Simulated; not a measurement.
# SiNi: starts and ends of a spin-polarised SCF

Is SiNi magnetic at this level, in which order, and do all starts find it? Single-point runs from several starts follow. SiNi is taken in the measured crystal structure (space group Pnma), 8 atoms in the cell. Source: COD entry 2300558; the sample's temperature and pressure aren't taken into account.

Program: an electronic-structure code. Level of theory: DFT PBE, PAW, plane waves, scalar-relativistic. These are calculated values, not measurements.

## 1. Starting point

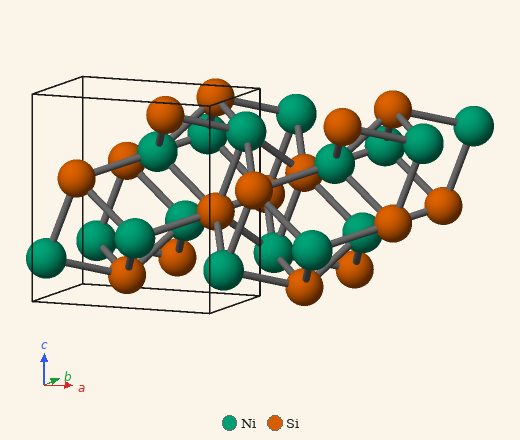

The starting structure, seen slightly off an axis (nickel teal, silicon orange). 2×2×1 cells are drawn.

Coordinates:

```
Ni Si
1.0
     5.17310    0.00000    0.00000
     0.00000    3.33810    0.00000
     0.00000    0.00000    5.60490
Ni Si
4 4
Direct
  0.00779 0.25000 0.18752
  0.49221 0.75000 0.68752
  0.50779 0.25000 0.31248
  0.99221 0.75000 0.81248
  0.32128 0.75000 0.08250
  0.17872 0.25000 0.58250
  0.82128 0.75000 0.41750
  0.67872 0.25000 0.91750
```

Labels such as Si8 number the atoms in the order of the input file.

Planned first: parallel moments, plain SCF; opposed moments ++--, plain SCF; no spin polarisation; spin on, no moments given (the program may seed its own), plain SCF. What is tried next depends on their ends.

A plain SCF has the search for lower states switched off and ends at the first converged state. Ends within 0.2 meV/atom and 0.1 μB count as one state.

Moments by site are taken inside atomic spheres; the rest lies between them.

## 2. Parallel moments, plain SCF

input.yaml reads:

```yaml
crystal:
  lattice:
    - [5.1731, 0.0, 0.0]
    - [0.0, 3.3381, 0.0]
    - [0.0, 0.0, 5.6049]
  atoms:
    - { symbol: Ni, position: [0.00779, 0.25, 0.18752], spin: 2.0 }
    - { symbol: Ni, position: [0.49221, 0.75, 0.68752], spin: 2.0 }
    - { symbol: Ni, position: [0.50779, 0.25, 0.31248], spin: 2.0 }
    - { symbol: Ni, position: [0.99221, 0.75, 0.81248], spin: 2.0 }
    - { symbol: Si, position: [0.32128, 0.75, 0.0825] }
    - { symbol: Si, position: [0.17872, 0.25, 0.5825] }
    - { symbol: Si, position: [0.82128, 0.75, 0.4175] }
    - { symbol: Si, position: [0.67872, 0.25, 0.9175] }
magnetization:
  spin_polarized: true
hamiltonian:
  xc: pbe
  pseudopotentials: { kind: paw }
basis:
  ecutwfc: 420
kpoints:
  mp_grid: { grid: [5, 7, 4] }
scf:
  occupations: { method: gaussian, width: 0.1 }
  lower_state_search: "off"
output:
  forces: true
  stress: true
```

The program printed (excerpt; [...] marks lines left out):

```text
[...]
Pseudopotentials: kind: paw
Pseudopotential: Ni, paw, valence charge 18, recommended cutoff 420 eV (normal), Ni.paw
Pseudopotential: Si, paw, valence charge 4, recommended cutoff 420 eV (normal), Si.paw
Functional definition: PBE
[...]
Crystal: 8 atoms, lattice volume = 96.787 Å³
Basis set: ecut = 420 eV, 1905 PW (Γ), exchange–correlation on 72×48×80 points (8 copies of the dense FFT grid, shifted against one another)
Bands: 58, of which v1, the nominal top of the filled ones, is band 44 counted from 1 (43 counted from 0)
Symmetry: 8 space group operations
Space group: Pnma (ITA 62), of the structure as read, at distance tolerance 4.6e-5 Å
Magnetic group: BNS 62.441 (UNI 539), of the structure as read, at distance tolerance 4.6e-5 Å
k-points: 36 of 140
[...]
Starting moments: Σ|m| = 8 μB on 4 of 8 sites
[...]
SCF iter   1: F=—  HF=-25904.795751 eV  |F-HF|=—  |Δ(HF+E_count)|=         —  Δρ=1.88e-1 (↑1.09e-1 ↓1.88e-1)  dr2=7.98e0  dr2_m=1.92e1  M=0.937 μB ∫|m|=2.173 μB  β_m=0.30  ethr=3.10e-3  ⟨swp⟩=7.0  Hψ=16326  notcnv=0  defer=24
[...]
spin=Collinear: Kerker preconditioning applied to the charge; magnetization (m = ρ↑ − ρ↓) channel mixes plain (no charge-response kernel on spin).
[...]
spin-set hold released at iteration 2 (the charge has settled, or the pull on large starting moments outlasts its swing): the magnetisation degrees of freedom join the quasi-Newton model from the next iteration; the mixer history was flushed
[...]
SCF iter  14: F=-25906.171078 eV  HF=-25906.171078 eV  |F-HF|=3.49e-10  |Δ(HF+E_count)|=   1.40e-9  Δρ=3.50e-7 (↑3.50e-7 ↓3.33e-7)  dr2=3.41e-10  dr2_m=1.23e-12  M=0.000 μB ∫|m|=0.000 μB  ethr=1.51e-11  ⟨swp⟩=1.8  Hψ=9311  notcnv=0
WARN: the starting moments were not kept: the SCF closed with an absolute magnetisation of 2.7e-6 μB, where they sum to 8 μB in size (4 sites). That is at most 0.1 of that sum. Measured as dr2_m measures the in/out step, that magnetisation stands 1.1e-12 eV from none, at or under the [...]
SCF converged after 14 iterations
Magnetization: 0.0000 μB (44.0000 up, 44.0000 down)
Absolute magnetization: 0.0000 μB (∫|ρ↑−ρ↓|, with the PAW one-centre terms)
Spin contamination: 0.0000 ħ² per cell (⟨S²⟩ above its minimum at these occupations)
[...]
Free energy (F): -25906.171078 eV
[...]
E sigma→0 (E₀):  -25906.168929 eV
Entropy (-TS):   -0.004298 eV (-0.537 meV/atom)
Fermi energy:    14.750598 eV
[...]
--- Forces (eV/Å), atoms counted from 1 ---
  atom   1  Ni     0.02174845     0.00000000     0.04273453
  atom   2  Ni    -0.02174845     0.00000000     0.04273453
  atom   3  Ni     0.02174845    -0.00000000    -0.04273453
  atom   4  Ni    -0.02174845    -0.00000000    -0.04273453
  atom   5  Si     0.02303643     0.00000000     0.02731497
  atom   6  Si    -0.02303643    -0.00000000     0.02731497
  atom   7  Si     0.02303643     0.00000000    -0.02731497
  atom   8  Si    -0.02303643    -0.00000000    -0.02731497
[...]
--- Stress (GPa, compression-positive) ---
        0.599095       0.000000      -0.000000
        0.000000       2.314481      -0.000000
       -0.000000      -0.000000       2.225715
  P = ⅓ Tr σ = 1.7131 GPa (17.131 kbar)
```

Run time: 15 s. Hardware: 2 threads of an x86-64 CPU, shared host; peak memory 0.63 GiB.

End: non-magnetic, no gap on the k-mesh.

## 3. Opposed moments ++--, plain SCF

input.yaml, as its differences from that of step 2:

```diff
@@ -8,4 +8,4 @@
     - { symbol: Ni, position: [0.49221, 0.75, 0.68752], spin: 2.0 }
-    - { symbol: Ni, position: [0.50779, 0.25, 0.31248], spin: 2.0 }
-    - { symbol: Ni, position: [0.99221, 0.75, 0.81248], spin: 2.0 }
+    - { symbol: Ni, position: [0.50779, 0.25, 0.31248], spin: -2.0 }
+    - { symbol: Ni, position: [0.99221, 0.75, 0.81248], spin: -2.0 }
     - { symbol: Si, position: [0.32128, 0.75, 0.0825] }
```

The program printed (excerpt; [...] marks lines left out):

```text
[... 12 lines as in an earlier run ...]
Symmetry: 4 space group operations
Space group: Pmn21 (ITA 31), of the structure as read, at distance tolerance 4.6e-5 Å
Magnetic group: BNS 62.445 (UNI 543), of the structure as read, at distance tolerance 4.6e-5 Å
k-points: 36 of 140 (time reversal used)
[... 6 lines as in an earlier run ...]
Starting moments: Σ|m| = 8 μB on 4 of 8 sites
Starting magnetic order: antiferromagnet; an inversion exchanges its spin sublattices: spin-degenerate at every k-point
[... 2 lines as in an earlier run ...]
SCF iter   1: F=—  HF=-25904.956739 eV  |F-HF|=—  |Δ(HF+E_count)|=         —  Δρ=1.49e-1 (↑1.49e-1 ↓1.49e-1)  dr2=7.78e0  dr2_m=1.80e1  M=0.000 μB ∫|m|=2.044 μB  β_m=0.30  ethr=3.10e-3  ⟨swp⟩=5.5  Hψ=15215  notcnv=0  defer=122
[...]
[... 1 line as in an earlier run ...]
[...]
spin=Collinear: Resta preconditioning applied to the charge; magnetization (m = ρ↑ − ρ↓) channel mixes plain (no charge-response kernel on spin).
[... 1 line as in an earlier run ...]
[...]
SCF iter  14: F=-25906.171078 eV  HF=-25906.171078 eV  |F-HF|=7.13e-10  |Δ(HF+E_count)|=  7.28e-11  Δρ=6.17e-7 (↑6.17e-7 ↓5.61e-7)  dr2=8.46e-10  dr2_m=7.65e-12  M=-0.000 μB ∫|m|=0.000 μB  ethr=5.92e-12  ⟨swp⟩=1.2  Hψ=9772  notcnv=0
WARN: the starting moments were not kept: the SCF closed with an absolute magnetisation of 5.1e-6 μB, where they sum to 8 μB in size (4 sites). That is at most 0.1 of that sum. Measured as dr2_m measures the in/out step, that magnetisation stands 4.8e-12 eV from none, at or under the [...]
SCF converged after 14 iterations
Magnetization: -0.0000 μB (44.0000 up, 44.0000 down)
Absolute magnetization: 0.0000 μB (∫|ρ↑−ρ↓|, with the PAW one-centre terms)
Spin contamination: 0.0000 ħ² per cell (⟨S²⟩ above its minimum at these occupations)
[...]
Free energy (F): -25906.171078 eV
[...]
E sigma→0 (E₀):  -25906.168929 eV
Entropy (-TS):   -0.004298 eV (-0.537 meV/atom)
Fermi energy:    14.750605 eV
[... 30 lines left out: energy terms, forces, stress ...]
```

It took 26 s on 2 threads of an x86-64 CPU, shared host; peak memory 0.62 GiB.

The run ends in the same state as step 2 (non-magnetic); it took 14 iterations.

## 4. No spin polarisation

input.yaml reads:

```yaml
crystal:
  lattice:
    - [5.1731, 0.0, 0.0]
    - [0.0, 3.3381, 0.0]
    - [0.0, 0.0, 5.6049]
  atoms:
    - { symbol: Ni, position: [0.00779, 0.25, 0.18752] }
    - { symbol: Ni, position: [0.49221, 0.75, 0.68752] }
    - { symbol: Ni, position: [0.50779, 0.25, 0.31248] }
    - { symbol: Ni, position: [0.99221, 0.75, 0.81248] }
    - { symbol: Si, position: [0.32128, 0.75, 0.0825] }
    - { symbol: Si, position: [0.17872, 0.25, 0.5825] }
    - { symbol: Si, position: [0.82128, 0.75, 0.4175] }
    - { symbol: Si, position: [0.67872, 0.25, 0.9175] }
hamiltonian:
  xc: pbe
  pseudopotentials: { kind: paw }
basis:
  ecutwfc: 420
kpoints:
  mp_grid: { grid: [5, 7, 4] }
scf:
  occupations: { method: gaussian, width: 0.1 }
  lower_state_search: "off"
output:
  forces: true
  stress: true
```

The program printed (excerpt; [...] marks lines left out):

```text
[... 11 lines as in an earlier run ...]
Bands: 52, of which v1, the nominal top of the filled ones, is band 44 counted from 1 (43 counted from 0)
[... 8 lines as in an earlier run ...]
[...]
[... 2 lines as in an earlier run ...]
SCF iter   1: F=—  HF=-25906.170788 eV  |F-HF|=—  |Δ(HF+E_count)|=         —  Δρ=3.27e-3  dr2=2.53e-3  ethr=1.77e-3  ⟨swp⟩=7.3  Hψ=7292  notcnv=0
[...]
SCF iter   7: F=-25906.171078 eV  HF=-25906.171078 eV  |F-HF|=1.96e-10  |Δ(HF+E_count)|=   1.46e-8  Δρ=2.18e-6  dr2=2.80e-9  ethr=1.14e-10  ⟨swp⟩=4.1  Hψ=6763  notcnv=0
[...]
SCF converged after 7 iterations
Free energy (F): -25906.171078 eV
[...]
E sigma→0 (E₀):  -25906.168929 eV
Entropy (-TS):   -0.004298 eV (-0.537 meV/atom)
Fermi energy:    14.750602 eV
[... 30 lines left out: energy terms, forces, stress ...]
```

Wall time 4.6 s (2 threads of an x86-64 CPU, shared host); peak memory 0.52 GiB.

Nothing new: the 7 iterations lead to the state found in step 2 (non-magnetic).

## 5. Spin on, no moments given (the program may seed its own), plain SCF

input.yaml, as its differences from that of step 4:

```diff
@@ -27 +27,3 @@
   stress: true
+magnetization:
+  spin_polarized: true
```

The program printed (excerpt; [...] marks lines left out):

```text
band count auto-derived: 56 (N_el = 88.0; filled up to band 44; 53 by the electrons, moments and atoms)
[... 11 lines as in an earlier run ...]
Bands: 56, of which v1, the nominal top of the filled ones, is band 44 counted from 1 (43 counted from 0)
[... 8 lines as in an earlier run ...]
[...]
[... 2 lines as in an earlier run ...]
SCF iter   1: F=—  HF=-25907.802482 eV  |F-HF|=—  |Δ(HF+E_count)|=         —  Δρ=5.00e-2 (↑5.00e-2 ↓5.00e-2)  dr2=9.58e0  dr2_m=0.00e0  M=0.000 μB ∫|m|=0.000 μB  β_m=0.30  ethr=3.10e-3  ⟨swp⟩=5.9  Hψ=7510  notcnv=0  defer=28
[...]
[... 1 line as in an earlier run ...]
[...]
[... 1 line as in an earlier run ...]
[...]
SCF iter  14: F=-25906.171078 eV  HF=-25906.171078 eV  |F-HF|=2.38e-8  |Δ(HF+E_count)|=   1.67e-7  Δρ=3.21e-6 (↑3.21e-6 ↓3.21e-6)  dr2=3.53e-8  dr2_m=0.00e0  M=0.000 μB ∫|m|=0.000 μB  ethr=1.14e-10  ⟨swp⟩=3.2  Hψ=7673  notcnv=0
[...]
this state was not tested for a lower state beside it, because too few of the mixer's solves of this state at the end of the SCF gave a reading for the test (the SCF was short, the solves that were read can be of a state that the SCF has left, the mixer's history had been emptied shortly [...]
SCF converged after 14 iterations
Magnetization: 0.0000 μB (44.0000 up, 44.0000 down)
Absolute magnetization: 0.0000 μB (∫|ρ↑−ρ↓|)
Spin contamination: 0.0000 ħ² per cell (⟨S²⟩ above its minimum at these occupations)
Per-site moments (μB) at R_I (Å): [(0.0, 0.9395906128967049), (0.0, 0.9395906128967049), (0.0, 0.9395906128967049), (0.0, 0.9395906128967046), (0.0, 0.9395906128967046), (0.0, 0.9395906128967049), (0.0, 0.9395906128967049), (0.0, 0.9395906128967049)]
Free energy (F): -25906.171078 eV
[...]
E sigma→0 (E₀):  -25906.168929 eV
Entropy (-TS):   -0.004298 eV (-0.537 meV/atom)
Fermi energy:    14.750577 eV
[... 30 lines left out: energy terms, forces, stress ...]
```

It took 11 s on 2 threads of an x86-64 CPU, shared host; peak memory 0.61 GiB.

This is the state of step 2 again (non-magnetic), after 14 iterations.

## 6. Parallel moments scaled by 1.5, plain SCF

input.yaml reads:

```yaml
crystal:
  lattice:
    - [5.1731, 0.0, 0.0]
    - [0.0, 3.3381, 0.0]
    - [0.0, 0.0, 5.6049]
  atoms:
    - { symbol: Ni, position: [0.00779, 0.25, 0.18752], spin: 3.0 }
    - { symbol: Ni, position: [0.49221, 0.75, 0.68752], spin: 3.0 }
    - { symbol: Ni, position: [0.50779, 0.25, 0.31248], spin: 3.0 }
    - { symbol: Ni, position: [0.99221, 0.75, 0.81248], spin: 3.0 }
    - { symbol: Si, position: [0.32128, 0.75, 0.0825] }
    - { symbol: Si, position: [0.17872, 0.25, 0.5825] }
    - { symbol: Si, position: [0.82128, 0.75, 0.4175] }
    - { symbol: Si, position: [0.67872, 0.25, 0.9175] }
magnetization:
  spin_polarized: true
hamiltonian:
  xc: pbe
  pseudopotentials: { kind: paw }
basis:
  ecutwfc: 420
kpoints:
  mp_grid: { grid: [5, 7, 4] }
scf:
  occupations: { method: gaussian, width: 0.1 }
  lower_state_search: "off"
output:
  forces: true
  stress: true
```

The program printed (excerpt; [...] marks lines left out):

```text
[... 11 lines as in an earlier run ...]
Bands: 60, of which v1, the nominal top of the filled ones, is band 44 counted from 1 (43 counted from 0)
[... 10 lines as in an earlier run ...]
Starting moments: Σ|m| = 12 μB on 4 of 8 sites
[... 2 lines as in an earlier run ...]
SCF iter   1: F=—  HF=-25901.166215 eV  |F-HF|=—  |Δ(HF+E_count)|=         —  Δρ=2.43e-1 (↑1.78e-1 ↓2.43e-1)  dr2=5.80e0  dr2_m=3.89e1  M=1.760 μB ∫|m|=3.110 μB  β_m=0.30  ethr=3.10e-3  ⟨swp⟩=7.4  Hψ=17136  notcnv=0  defer=26
[...]
[... 1 line as in an earlier run ...]
[...]
spin-set hold released at iteration 9 (site moments contracting): the magnetisation degrees of freedom join the quasi-Newton model from the next iteration; the mixer history was flushed
[...]
SCF iter  18: F=-25906.171078 eV  HF=-25906.171078 eV  |F-HF|=4.37e-11  |Δ(HF+E_count)|=  2.18e-11  Δρ=1.95e-7 (↑1.95e-7 ↓1.05e-7)  dr2=7.46e-11  dr2_m=2.95e-12  M=-0.000 μB ∫|m|=0.000 μB  ethr=4.24e-12  ⟨swp⟩=1.2  Hψ=10106  notcnv=0
WARN: the starting moments were not kept: the SCF closed with an absolute magnetisation of 2.7e-6 μB, where they sum to 12 μB in size (4 sites). That is at most 0.1 of that sum. Measured as dr2_m measures the in/out step, that magnetisation stands 1.1e-12 eV from none, at or under the [...]
SCF converged after 18 iterations
Magnetization: -0.0000 μB (44.0000 up, 44.0000 down)
Absolute magnetization: 0.0000 μB (∫|ρ↑−ρ↓|, with the PAW one-centre terms)
Spin contamination: 0.0000 ħ² per cell (⟨S²⟩ above its minimum at these occupations)
[...]
Free energy (F): -25906.171078 eV
[...]
E sigma→0 (E₀):  -25906.168929 eV
Entropy (-TS):   -0.004298 eV (-0.537 meV/atom)
Fermi energy:    14.750600 eV
[... 30 lines left out: energy terms, forces, stress ...]
```

Wall time 20 s (2 threads of an x86-64 CPU, shared host); peak memory 0.64 GiB.

The run ends in the same state as step 2 (non-magnetic); it took 18 iterations.

## 7. Comparing the starts

```csv
step,iterations,state,moments of Ni1 Ni2 Ni3 Ni4 (μB),total (μB),gap (eV),pressure (GPa),above lowest (meV/atom)
2,14,1,0.00 0.00 0.00 0.00,0.00,none,1.7,0.0
3,14,1,0.00 0.00 0.00 0.00,0.00,none,1.7,0.0
4,7,1,0.00 0.00 0.00 0.00,0.00,none,1.7,0.0
5,14,1,0.00 0.00 0.00 0.00,0.00,none,1.7,0.0
6,18,1,0.00 0.00 0.00 0.00,0.00,none,1.7,0.0
```

States are numbered from the lowest. Starts by step: 2 parallel moments, plain SCF; 3 opposed moments ++--, plain SCF; 4 no spin polarisation; 5 spin on, no moments given (the program may seed its own), plain SCF; 6 parallel moments scaled by 1.5, plain SCF.

The 5 runs of this session took 76 s in all, from 4.6 s to 26 s each.

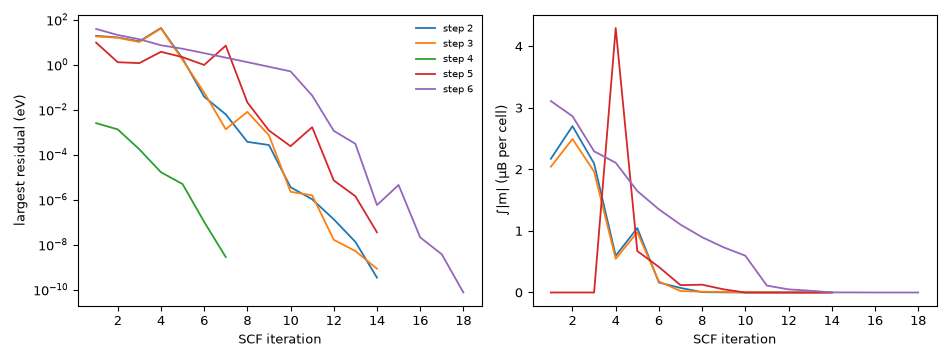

Residual and absolute moment along the iterations.

## 8. What came out

| quantity | value |
| --- | --- |
| distinct states | 1 from 5 converged runs |
| lowest state | non-magnetic |
| total moment | 0.00 μB per cell |
| gap on the k-mesh | none |
| pressure | 1.7 GPa |
| largest force | 0.048 eV/Å |

What this shows: Distinct end states: 1, from 5 converged runs. Spin polarisation gains nothing here: every starting moment dies out. A lower state than any found can't be excluded.
